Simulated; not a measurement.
# Atomic motion in the optical modes of P

P in the orthorhombic space group Cmce, a = 3.309 Å, b = 11.298 Å and c = 4.565 Å. The arrows show how the atoms move in two of the vibrations at the zone centre; half a period later all arrows turn round. Modes computed with PBE by density-functional perturbation theory on 4 × 4 × 2 wavevectors (a plane-wave cutoff of 420 eV and 12 × 12 × 8 k-points), at the computed lattice constants.

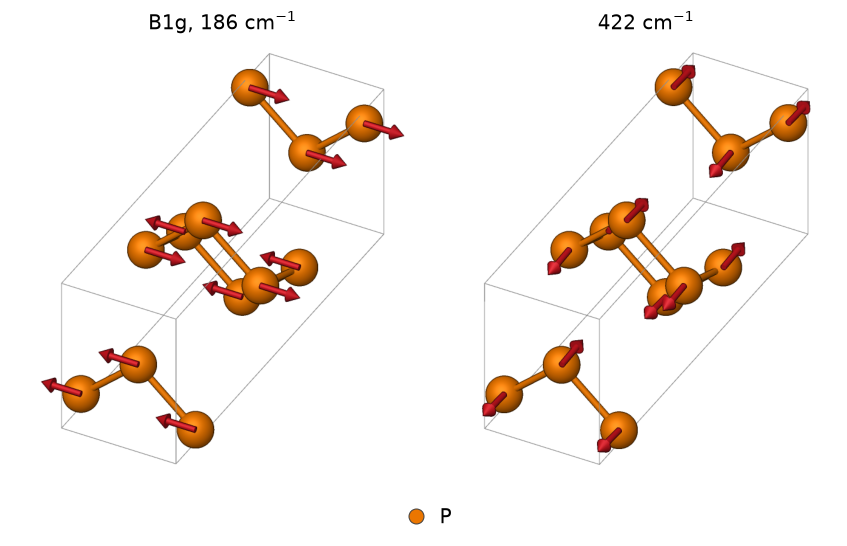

- The B1g mode at 186 cm⁻¹. It absorbs no infrared light.
- The mode at 422 cm⁻¹. It absorbs no infrared light.

Cost of the run (DFPT phonons, PBE, P, 4 atoms, k-mesh 12×12×8, cutoff 420 eV, q-mesh 4×4×2): 10 min of wall time on 8 threads of Arm Neoverse V1, shared host.
